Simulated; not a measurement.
# Atoms in KPb₂

KPb₂, hexagonal, space group P6₃/mmc (No. 194), with a = 6.650 Å and c = 10.748 Å. This is the relaxed structure, by PBEsol.

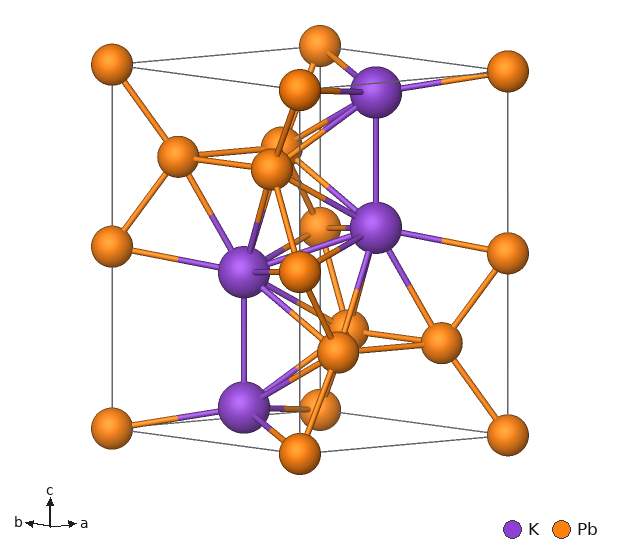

The frame is the conventional cell.

Around each K lie four K, at the corners of a tetrahedron, 4.00–4.08 Å away. Each Pb has six K and six Pb neighbours, 3.31–3.90 Å away, at the corners of a distorted icosahedron.

With 4 formula units in a cell of 411.6 Å³ the density is 7.32 g/cm³. The structure is taken as given: this run doesn't tell whether it is the form that the compound takes at room conditions.

Measured cost: 2.5 min on 1 thread of Arm Neoverse V2, shared host (cell relaxation, PBEsol, KPb2, 12 atoms, k-mesh 7×7×4, cutoff 420 eV).
